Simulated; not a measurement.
# Al2O3 (R-3c): V_Al-V_O, q = +1, part 2 of 2

One charge state (+1) of a complex in Al2O3 (R-3c), run in a cell of 80 host atoms with 1 Al and 1 O taken out.

Plane-wave PAW DFT, PBEsol; relaxation and single points of a defect supercell at fixed charge in a uniform background.

So far: Starting point; Relaxation, PBEsol.

## (2) Relaxation, PBEsol (continued)

Level of this step: plane-wave PAW DFT, PBEsol; relaxation of all atoms of a defect supercell at fixed charge in a uniform background.

Relaxation path:

```tsv
step	energy less that of the first step (eV)	largest force component (eV/Å)
1	0.0000	3.7734
2	-2.8095	2.2508
3	-4.3087	0.2501
4	-4.3487	0.1198
5	-4.3539	0.0291
6	-4.3544	0.0219
7	-4.3545	0.0091
```

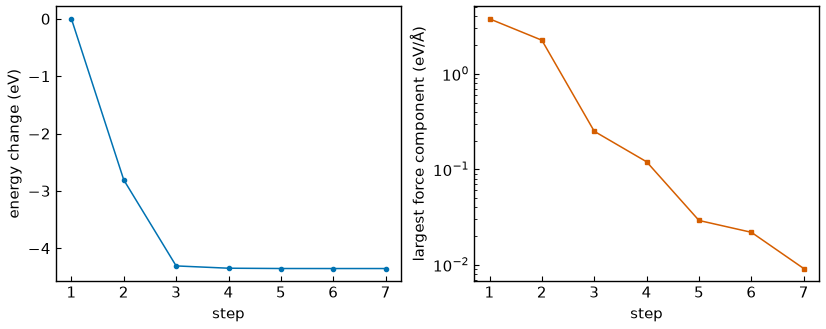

Energy and largest force along the relaxation.

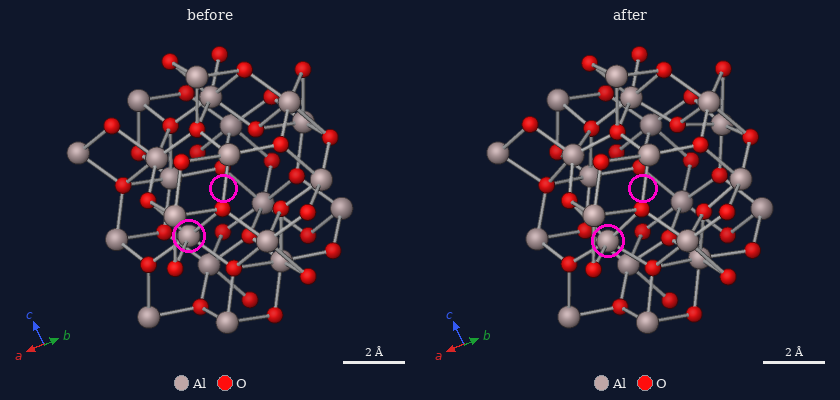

Before and after: the atoms that start within 5 Å of the centre. Al40, which moves most, is ringed if it is among them. A ring with no atom in it marks the empty centre.

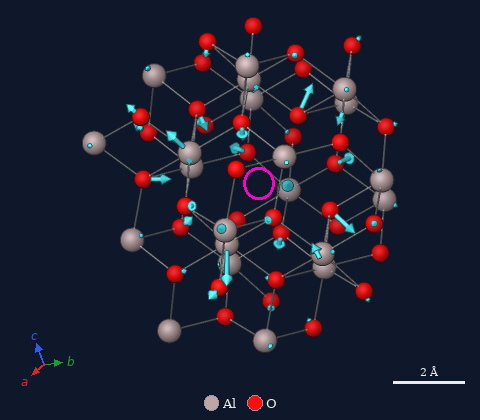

Displacements in the relaxation from the typed sites near the centre, exaggerated, the mean shift taken out; the longest in the cell stands for 0.26 Å. A ring marks the centre wherever it is empty.

The atoms that moved most (Å, from the sites as typed, ahead of the random displacement, the mean shift of all atoms taken out):

```tsv
atom	dx	dy	dz	length
Al40	0.083	0.205	0.135	0.259
Al51	-0.006	-0.112	-0.138	0.178
O24	-0.098	-0.018	-0.137	0.169
Al52	0.061	-0.114	0.107	0.167
O25	-0.065	0.150	0.026	0.165
O19	-0.117	-0.109	0.024	0.162
Al1	0.003	-0.004	0.147	0.147
O17	0.059	-0.069	-0.095	0.132
```

The largest force component ends at 0.0091 eV/Å, within the tolerance of 0.02 eV/Å. The energy fell by 4.35 eV, counted from the randomly displaced start.

The atoms nearest to the centre after the run:

```tsv
atom	distance (Å)
O17	2.247
O46	2.295
Al51	2.357
O25	2.394
O19	2.398
O15	2.647
Al40	2.705
Al52	2.843
O55	2.856
```

## (3) Single point on the relaxed structure

This run also reports how far each state near the gap is spread.

qp1.point/input.yaml

```yaml
crystal:
  checkpoint: "../qp1.relax.run"
  host: checkpoint
total_charge: 1
basis:
  ecutwfc: 420
  xc_grid: 2
hamiltonian:
  xc: pbesol
kpoints:
  mp_grid: { grid: [1, 1, 1], shift: [0.25, 0.25, 0.25] }
scf:
  occupations: { method: fixed }
  max_iter: 60
output:
  forces: true
  eigenvalues: true
  charged_corrections:
    epsilon: [3.3, 3.3, 3.26]
    static_epsilon: [9.72, 9.72, 11.81]
    defect_position: [0.525524, 0.35206, 0.448988]
  eigenstates: { localisation: true }
  populations: true
checkpoint:
  read: "../qp1.relax.run"
  write: "../qp1.point.run"
  compress: false
  write_wavefunctions: false
  write_every: 100000
```

Command:

```
dft run input.yaml --threads 4 --pin off --max-ram 6594MiB --backend cpu --events-out ev --progress --plain --runs-dir out
```

Numbers of over 12 decimals in the logs are rounded to 6 here.

What it wrote:

```text
[...]
crystal.checkpoint: the structure is that of <dir>, a `relax` run, at its step 7: its result, under pbesol at a charge of 1 e; 78 atoms read, 0 with a starting moment; crystal.structure_sha256 for this input is
[...]
Crystal: 78 atoms, lattice volume = 684.980 Å³
Basis set: ecut = 420 eV, 13367 PW (Γ), exchange–correlation on 144×144×144 points (8 copies of the dense FFT grid, shifted against one another)
Bands: 265, of which v1, the nominal top of the filled ones, is band 187 counted from 1 (186 counted from 0)
Symmetry: 1 space group operations
[...]
k-points: 1
[...]
Stability of the state it starts from, as read at its close in the unpolarized treatment: not read negative (Ritz values of 1 − χ₀K, real part plus size of imaginary part, from 1.1 to 1.3, by its mixing steps under no symmetry)
[...]
SCF iter   1: F=—  HF=-42742.636220 eV  |F-HF|=—  |Δ(HF+E_count)|=         —  Δρ=8.76e-7  dr2=5.54e-9  ethr=4.62e-12  ⟨swp⟩=3.0  Hψ=623  notcnv=0
[...]
SCF iter   3: F=-42742.636220 eV  HF=-42742.636220 eV  |F-HF|=1.74e-8  |Δ(HF+E_count)|=   8.54e-9  Δρ=1.46e-6  dr2=1.96e-8  ethr=1.48e-12  ⟨swp⟩=2.0  Hψ=606  notcnv=0
SCF 1 converged in 3 iterations: F = -42742.636220 eV  dr2 = 1.96e-8
[...]
SCF converged after 3 iterations
Free energy (F): -42742.636220 eV
[...]
Internal energy: -42742.636220 eV  (E = F + TS)
E sigma→0 (E₀):  -42742.636220 eV
Fermi energy:    7.285440 eV
[...]
--- Forces (eV/Å), atoms counted from 1 ---
  atom   1  Al     0.00016896     0.00182403     0.00106765
  atom   2  Al     0.00133923    -0.00169555     0.00079045
  [... 12 atoms left out ...]
  atom  15  O      0.00063225    -0.00293915    -0.00081463
  [... 1 atom left out ...]
  atom  17  O     -0.00092175    -0.00174607    -0.00160222
  [... 1 atom left out ...]
  atom  19  O     -0.00376427    -0.00332742     0.00344083
  [... 5 atoms left out ...]
  atom  25  O     -0.00078117    -0.00107053    -0.00084259
  [... 14 atoms left out ...]
  atom  40  Al    -0.00011766    -0.00258678     0.00088714
  [... 5 atoms left out ...]
  atom  46  O      0.00073870    -0.00310692    -0.00051654
  [... 1 atom left out ...]
  atom  48  O     -0.00158464    -0.00030727     0.00057047
  [... 2 atoms left out ...]
  atom  51  Al     0.00003362    -0.00035935    -0.00017201
  atom  52  Al     0.00068600     0.00174802     0.00013636
  [... 2 atoms left out ...]
  atom  55  O     -0.00041708    -0.00019573    -0.00142018
  [... 23 atoms left out ...]
  max |Σ_I F_I| component: 3.00e-5 eV/Å
[...]
F Makov-Payne    = n/a  (the rows are of the electrons' constant alone; dft place-levels tells what screens the charge)
[...]
--- Band table (eV) ---
[...]
--- Löwdin populations: 78 sites ---
  site symbol       q [e]
     0     Al      1.7260
     1     Al      1.7270
  [... 12 atoms left out ...]
    14      O      6.7593
  [... 1 atom left out ...]
    16      O      6.7247
  [... 1 atom left out ...]
    18      O      6.6571
  [... 5 atoms left out ...]
    24      O      6.6587
  [... 14 atoms left out ...]
    39     Al      1.6839
  [... 5 atoms left out ...]
    45      O      6.7235
  [... 1 atom left out ...]
    47      O      6.7696
  [... 2 atoms left out ...]
    50     Al      1.6756
    51     Al      1.6956
  [... 2 atoms left out ...]
    54      O      6.7639
  [... 23 atoms left out ...]
  spilling = 0.008029 (of n_electrons = 374.000000)
```

It took 9.3 s on 4 threads of Arm Neoverse V2, shared host; peak memory 1.2 GiB.

States next to the filling edge at the first k-point, on the run's own zero (eigenstates.tsv). The participation number counts the atoms that a state is spread over, of 78; bands count from 0.

```tsv
spin	band	energy (eV)	occupation	participation	largest share on	share
both	181	6.954	2.00	24.8	O25	0.13
both	182	6.988	2.00	31.1	O9	0.08
both	183	7.041	2.00	30.4	O5	0.09
both	184	7.205	2.00	11.4	O17	0.24
both	185	7.257	2.00	13.4	O46	0.18
both	186	7.285	2.00	8.6	O24	0.28
both	187	7.377	0.00	12.0	O19	0.16
both	188	11.654	0.00	10.4	Al40	0.23
both	189	13.810	0.00	71.8	Al40	0.03
both	190	14.935	0.00	35.2	Al51	0.10
both	191	15.192	0.00	19.1	Al40	0.16
```

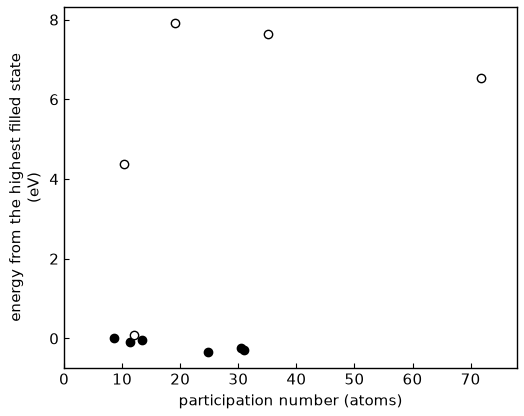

States next to the filling edge at the first k-point: energy against spread. Filled marks are occupied, open marks empty.

Under PBEsol at one point at (¼, ¼, ¼), the highest filled state is spread over 9 of 78 atoms, and the lowest empty one, 0.09 eV above it, is spread over 12 of 78 atoms.

Löwdin populations of the atoms near the centre, and their excess over far atoms of the same element, which can also hold differences between inequivalent host sites (the log counts sites from 0):

```tsv
atom	distance from the centre (Å)	electrons	excess
O17	2.25	6.725	-0.044
O46	2.30	6.724	-0.045
Al51	2.36	1.676	-0.049
O25	2.39	6.659	-0.110
O19	2.40	6.657	-0.111
O15	2.65	6.759	-0.009
Al40	2.70	1.684	-0.041
Al52	2.84	1.696	-0.029
```

From the caveats of place-levels on the PBEsol run of this state at one point at (¼, ¼, ¼), each cut to its opening words:

- charge +1: how wide its charge is, is not read beside other atoms or cores, and a band state would take no correction
- charge +1: its displacements don't fall off away from the defect: farther atoms stand 0.029 Å off the host's places

## (4) Summary of results

| Quantity | Value |
| --- | --- |
| charge | +1 |
| total moment | none, the run has no spin polarisation |
| energy over the lowest state of this charge, uncorrected | 0.17 eV |
| energy gained in the first finished relaxation of this state as set up | 4.35 eV, from the randomly displaced start |
| largest displacement from the ideal sites | 0.26 Å |
| atoms nearest to the centre | O 2.25, O 2.30, Al 2.36, O 2.39, O 2.40, O 2.65, Al 2.70 Å |
| correction by place-levels, image charge and alignment (PBEsol) | -0.28 eV |
| highest filled state at the first k-point | spread over 9 of 78 atoms |
| lowest empty state at the first k-point | 0.09 eV above it, spread over 12 of 78 atoms |

**Reading.** At charge +1 the cell relaxes by 4.35 eV from its start (a figure that depends in part on that start) in its first finished relaxation; after the last one (PBEsol) atoms stand up to 0.26 Å from the ideal sites; at the first k-point the highest filled state is spread over 9 of 78 atoms and the lowest empty one lies 0.09 eV above it. place-levels (PBEsol) holds charge +1 at 2 μB (lowest) and 0 μB (0.15 eV over the lowest), and puts (+1/0) at 0.26 eV above the valence top, with a gap of 6.03 eV. Another run of this charge, with another spin or start, lies 0.17 eV lower under PBEsol at one point at (¼, ¼, ¼), a margin that sampling or further relaxation can turn. The energy fell by 4.354 eV from the randomly displaced start; against the sites as typed, Al40 ends farthest off, by 0.26 Å, once the mean shift is taken out. What this leaves open: one k-point off the zone centre stands for the whole zone; PBEsol makes the gap too small and tends to spread out bound carriers.

[Logs are printed without paths, hosts, clocks, repeated set-up lines and the standing remarks that a program may print on its own settings, such as how far it seeks lower states.]

[Hosts, paths, dates, database ids (printed as entryN), source tags and the programs' standing remarks are cut or masked in the printed files.]

[A defect's name tells the site on which it was built; relaxed atoms can leave that site.]

[For some hosts the program warned that the k-mesh of the response run may be too coarse for force constants and the static dielectric constant; such warnings are not shown here.]
